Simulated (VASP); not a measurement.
# ELF calculation of SnO$_{2}$ (part 1 of 2)

The run: ELF calculation of SnO$_{2}$ (6 atoms in the cell). Method and program: Kohn-Sham DFT of a periodic cell, BLYP with D4, VASP PAW PBE potentials, recommended, release 54, no spin polarisation (VASP 6.6.1).

The structure derives from an entry of the Crystallography Open Database.

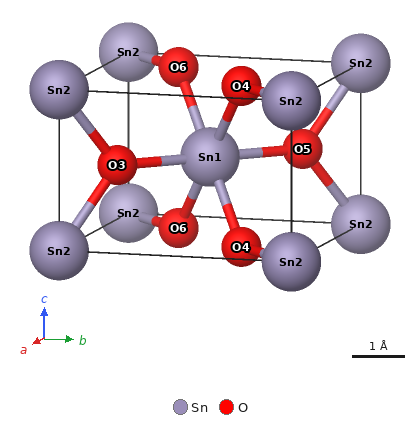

Fig. 1: The input geometry (ball-and-stick view of the cell of the calculation, seen slightly off an axis; atoms are numbered from 1 in the order of the input). Near neighbours in the crystal (not all of them lie inside the picture): Sn has 6 O at 2.05 to 2.06 Å; O has 3 Sn at 2.05 to 2.06 Å.

INCAR
```
SYSTEM = SnO2
PREC     = Accurate       ! precision mode
ENCUT    = 520            ! plane-wave cutoff, eV
EDIFF    = 1E-5           ! SCF threshold, eV
ISMEAR   = 0              ! smearing method
SIGMA    = 0.05           ! smearing width, eV
LREAL    = .False.        ! projectors in reciprocal space
LASPH    = .True.         ! aspherical terms in the spheres
NELM     = 100            ! most SCF steps
ALGO     = Normal         ! electronic algorithm
ISIF     = 2              ! what is computed and relaxed
LWAVE    = .False.        ! write WAVECAR
LCHARG   = .True.         ! write CHGCAR
GGA      = B5             ! functional
ALDAX    = 1.0          
AGGAX    = 1.0          
AGGAC    = 1.0          
ALDAC    = 0.0          
IVDW     = 13             ! dispersion correction
VDW_S6   = 1.0          
VDW_S8   = 2.34076671   
VDW_A1   = 0.44488865   
VDW_A2   = 4.0933009    
LELF     = .True.         ! ELF
```

KPOINTS
```
regular mesh
0
Gamma
  6 6 8
  0 0 0
```

POSCAR
```
SnO2
1.0
    4.7380000000      0.0000000000      0.0000000000
    0.0000000000      4.7380000000      0.0000000000
    0.0000000000      0.0000000000      3.1865000000
Sn O
2 4
Cartesian
    2.3690000000      2.3690000000      1.5932500000
    0.0000000000      0.0000000000      0.0000000000
    3.8240398000      0.9139602000      1.5932500000
    3.2829602000      3.2829602000      0.0000000000
    0.9139602000      3.8240398000      1.5932500000
    1.4550398000      1.4550398000      0.0000000000
```

Machine: 1 thread of Intel Xeon (Granite Rapids), 192 GiB of memory available, shared host.

Launched with:
```bash
cat potpaw_PBE.54/Sn_d/POTCAR potpaw_PBE.54/O/POTCAR > POTCAR
mpirun -np 1 vasp_std > vasp.out
```

OSZICAR
```
N       E                     dE             d eps       ncg     rms          rms(c)
DAV:   1     0.665802320301E+03    0.66580E+03   -0.26484E+04  3328   0.264E+03
DAV:   2     0.566000998493E+02   -0.60920E+03   -0.58725E+03  3560   0.699E+02
DAV:   3    -0.375941890616E+02   -0.94194E+02   -0.92854E+02  3598   0.230E+02
DAV:   4    -0.420519918839E+02   -0.44578E+01   -0.44435E+01  3647   0.555E+01
DAV:   5    -0.422000093546E+02   -0.14802E+00   -0.14797E+00  4004   0.102E+01    0.174E+01
DAV:   6    -0.344508401707E+02    0.77492E+01   -0.31231E+01  5021   0.787E+01    0.590E+00
DAV:   7    -0.345963494342E+02   -0.14551E+00   -0.24854E+00  3408   0.959E+00    0.328E+00
DAV:   8    -0.345661173340E+02    0.30232E-01   -0.30715E-01  4700   0.589E+00    0.776E-01
DAV:   9    -0.345509850395E+02    0.15132E-01   -0.93249E-02  4844   0.432E+00    0.170E-01
DAV:  10    -0.345513084552E+02   -0.32342E-03   -0.56668E-03  4593   0.736E-01    0.524E-02
DAV:  11    -0.345513956343E+02   -0.87179E-04   -0.33744E-04  4872   0.210E-01    0.163E-02
DAV:  12    -0.345513998947E+02   -0.42604E-05   -0.22582E-05  2873   0.592E-02
   1 F= -.37626893E+02 E0= -.37626893E+02  d E =-.776683E-13
```

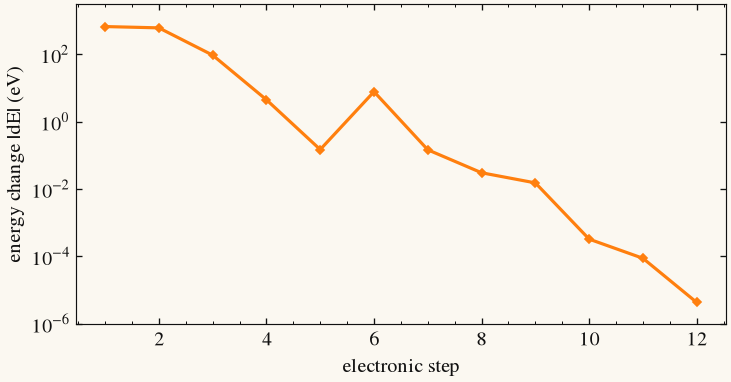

Fig. 2: Convergence of the self-consistent field: energy change |dE| against the electronic step. It takes 12 electronic steps. The density is held fixed in the first few steps, and dE rises again when its update begins.

Parts of OUTCAR
```
SYSTEM = SnO2
   PREC = Accurate
   ENCUT = 520
   EDIFF = 1E-5
   ISMEAR = 0
   LREAL = .False.
   LASPH = .True.
   NELM = 100
   ISIF = 2
   GGA = B5
   IVDW = 13
   VDW_S6 = 1.0
   VDW_S8 = 2.34076671
   VDW_A1 = 0.44488865
   VDW_A2 = 4.0933009

 ion  position               nearest neighbor table
   1  0.500  0.500  0.500-   4 2.05   6 2.05   4 2.05   6 2.05   5 2.06   3 2.06   2 3.71   2 3.71
                             2 3.71   2 3.71   2 3.71   2 3.71   2 3.71   2 3.71
   2  0.000  0.000  0.000-   3 2.05   5 2.05   3 2.05   5 2.05   4 2.06   6 2.06   1 3.71   1 3.71
                             1 3.71   1 3.71   1 3.71   1 3.71   1 3.71   1 3.71
   3  0.807  0.193  0.500-   2 2.05   2 2.05   1 2.06
   4  0.693  0.693  0.000-   1 2.05   1 2.05   2 2.06
   5  0.193  0.807  0.500-   2 2.05   2 2.05   1 2.06
   6  0.307  0.307  0.000-   1 2.05   1 2.05   2 2.06

  LATTYP: Found a simple tetragonal cell.
 ALAT       =     4.7380000000
 C/A-ratio  =     0.6725411566

  Lattice vectors:

 A1 = (   4.7380000000,   0.0000000000,   0.0000000000)
 A2 = (   0.0000000000,   4.7380000000,   0.0000000000)
 A3 = (   0.0000000000,   0.0000000000,   3.1865000000)

Analysis of symmetry for initial positions (statically):
=====================================================================
 Subroutine PRICEL returns:
 Original cell was already a primitive cell.

 Routine SETGRP: Setting up the symmetry group for a
 simple tetragonal supercell.

 Subroutine GETGRP returns: Found 16 space group operations
 (whereof  8 operations were pure point group operations)
 out of a pool of 16 trial point group operations.

The static configuration has the point symmetry D_2h.
 The point group associated with its full space group is D_4h.

Analysis of symmetry for dynamics (positions and initial velocities):
=====================================================================
 Subroutine PRICEL returns:
 Original cell was already a primitive cell.

 Routine SETGRP: Setting up the symmetry group for a
 simple tetragonal supercell.

 Subroutine GETGRP returns: Found 16 space group operations
 (whereof  8 operations were pure point group operations)
 out of a pool of 16 trial point group operations.

The dynamic configuration has the point symmetry D_2h.
 The point group associated with its full space group is D_4h.

 Subroutine INISYM returns: Found 16 space group operations
 (whereof  8 operations are pure point group operations),
 and found     1 'primitive' translations

----------------------------------------------------------------------------------------

                                     Primitive cell

  volume of cell :      71.5326

  direct lattice vectors                    reciprocal lattice vectors
     4.738000000  0.000000000  0.000000000     0.211059519  0.000000000  0.000000000
     0.000000000  4.738000000  0.000000000     0.000000000  0.211059519  0.000000000
     0.000000000  0.000000000  3.186500000     0.000000000  0.000000000  0.313823945

  length of vectors
     4.738000000  4.738000000  3.186500000     0.211059519  0.211059519  0.313823945

  position of ions in fractional coordinates (direct lattice)
     0.500000000  0.500000000  0.500000000
     0.000000000  0.000000000  0.000000000
     0.807100000  0.192900000  0.500000000
     0.692900000  0.692900000  0.000000000
     0.192900000  0.807100000  0.500000000
     0.307100000  0.307100000  0.000000000

  ion indices of the primitive-cell ions
   primitive index   ion index
                 1           1
                 2           2
                 3           3
                 4           4
                 5           5
                 6           6

----------------------------------------------------------------------------------------

 KPOINTS: regular mesh

Automatic generation of k-mesh.
 Grid dimensions read from file:
 generate k-points for:    6    6    8

 Generating k-lattice:

  Cartesian coordinates                     Fractional coordinates (reciprocal lattice)
     0.035176586  0.000000000  0.000000000     0.166666667  0.000000000  0.000000000
     0.000000000  0.035176586  0.000000000     0.000000000  0.166666667  0.000000000
     0.000000000  0.000000000  0.039227993     0.000000000  0.000000000  0.125000000

  Length of vectors
     0.035176586  0.035176586  0.039227993

  Shift w.r.t. Gamma in fractional coordinates (k-lattice)
     0.000000000  0.000000000  0.000000000

 Subroutine IBZKPT returns following result:
 ===========================================

 Found     50 irreducible k-points:

 Following reciprocal coordinates:
            Coordinates               Weight
  0.000000  0.000000  0.000000      1.000000
  0.166667  0.000000  0.000000      4.000000
  0.333333  0.000000  0.000000      4.000000
  0.500000  0.000000  0.000000      2.000000
  0.166667  0.166667  0.000000      4.000000
  0.333333  0.166667  0.000000      8.000000
  0.500000  0.166667  0.000000      4.000000
  0.333333  0.333333  0.000000      4.000000
  0.500000  0.333333  0.000000      4.000000
  0.500000  0.500000  0.000000      1.000000
  0.000000  0.000000  0.125000      2.000000
  0.166667  0.000000  0.125000      8.000000
  0.333333  0.000000  0.125000      8.000000
  0.500000  0.000000  0.125000      4.000000
  0.166667  0.166667  0.125000      8.000000
  0.333333  0.166667  0.125000     16.000000
  0.500000  0.166667  0.125000      8.000000
  0.333333  0.333333  0.125000      8.000000
  0.500000  0.333333  0.125000      8.000000
  0.500000  0.500000  0.125000      2.000000
  0.000000  0.000000  0.250000      2.000000
  0.166667  0.000000  0.250000      8.000000
  0.333333  0.000000  0.250000      8.000000
  0.500000  0.000000  0.250000      4.000000
 [... further k-points ...]
   k-points           NKPTS =     50   k-points in BZ     NKDIM =     50   number of bands    NBANDS=     31
   number of dos      NEDOS =    301   number of ions     NIONS =      6
   total plane-waves  NPLWV =  31104
   dimension x,y,z NGX =    36 NGY =   36 NGZ =   24
   dimension x,y,z NGXF=    72 NGYF=   72 NGZF=   48
   ions per type =               2   4
   NGX,Y,Z   is equivalent  to a cutoff of  12.63, 12.63, 12.52 a.u.
   NGXF,Y,Z  is equivalent  to a cutoff of  25.26, 25.26, 25.04 a.u.
 SYSTEM =  SnO2
   PREC   = accura    normal or accurate (medium, high low for compatibility)
   ISTART =      0    job   : 0-new  1-cont  2-samecut
   ICHARG =      2    charge: 1-file 2-atom 10-const
   ISPIN  =      1    spin polarized calculation?
   LNONCOLLINEAR =      F non collinear calculations
   LSORBIT =      F    spin-orbit coupling
   LASPH  =      T    aspherical Exc in radial PAW
   ENCUT  =  520.0 eV  38.22 Ry    6.18 a.u.   8.81  8.81  5.92*2*pi/ulx,y,z
   NELM   =    100;   NELMIN=  2; NELMDL= -5     # of ELM steps
   EDIFF  = 0.1E-04   stopping-criterion for ELM
   LREAL  =      F    real-space projection
   EDIFFG = 0.1E-03   stopping-criterion for IOM
   NSW    =      0    number of steps for IOM
   IBRION =     -1    ionic relax: 0-MD 1-quasi-New 2-CG
   NFREE  =      0    steps in history (QN), initial steepest desc. (CG)
   ISIF   =      2    stress and relaxation
   ISYM   =      2    0-nonsym 1-usesym 2-fastsym
   POTIM  = 0.5000    time-step for ionic-motion
   TEBEG  =    0.0;   TEEND  =   0.0 temperature during run
   PSTRESS=    0.0 pullay stress
   NELECT =      52.0000    total number of electrons
   NUPDOWN=      -1.0000    fix difference up-down
   EMIN   =  10.00;   EMAX   =-10.00  energy-range for DOS
   EFERMI =   0.00;   METHOD = LEGACY
   ISMEAR =     0;   SIGMA  =   0.05  broadening in eV -4-tet -1-fermi 0-gaus
   EFERMI_NEDOS =   21; number of points for ismear=-14 and -15
   IALGO  =     38    algorithm
   IMIX   =      4    mixing-type and parameters
     AMIX     =   0.40;   BMIX     =  1.00
     AMIX_MAG =   1.60;   BMIX_MAG =  1.00
  volume/ion in A,a.u.               =      11.92        80.45
  Fermi-wavevector in a.u.,A,eV,Ry     =   1.472000  2.781677 29.480903  2.166785
  Thomas-Fermi vector in A             =   2.587068
   LORBIT       =      0    0 simple, 1 ext, 2 COOP (PROOUT), +10 PAW based schemes
   GGA     = B5    functional components
   LHFCALC =     F    Hartree Fock is set to
   AEXX    =    0.0000 exact exchange contribution
   IVDW    =    13    specifies the selected vdW correction
   VDW_S6         =  1.00000000  s6, scaling of the dipole-dipole dispersion
   VDW_S8         =  2.34076671  s8, scaling of the dipole-quadrupole dispersion
   VDW_A1         =  0.44488865  a1, scaling of the critical radii
   VDW_A2         =  4.09330090  a2, offset of the critical radii
   VDW_S9         =  1.00000000  s9, scaling of the three-body dispersion
   VDW_RADIUS     = 31.75063494  two-body interaction cutoff (in Angstroms)
   VDW_CNRADIUS   = 15.87531747  CN, coordination number cutoff (in Angstroms)
   LEPSILON=     F    determine dielectric tensor
   LRPA    =     F    only Hartree local field effects (RPA)
 non-spin polarized calculation
 Gauss-broadening in eV      SIGMA  =   0.05
  energy-cutoff  :      520.00
  volume of cell :       71.53
 maximum number of plane-waves:      1992
 NGX is ok and might be reduce to    36
   NGX = 17   NGY = 17   NGZ = 11

 number of electron      51.9999993 magnetization
```
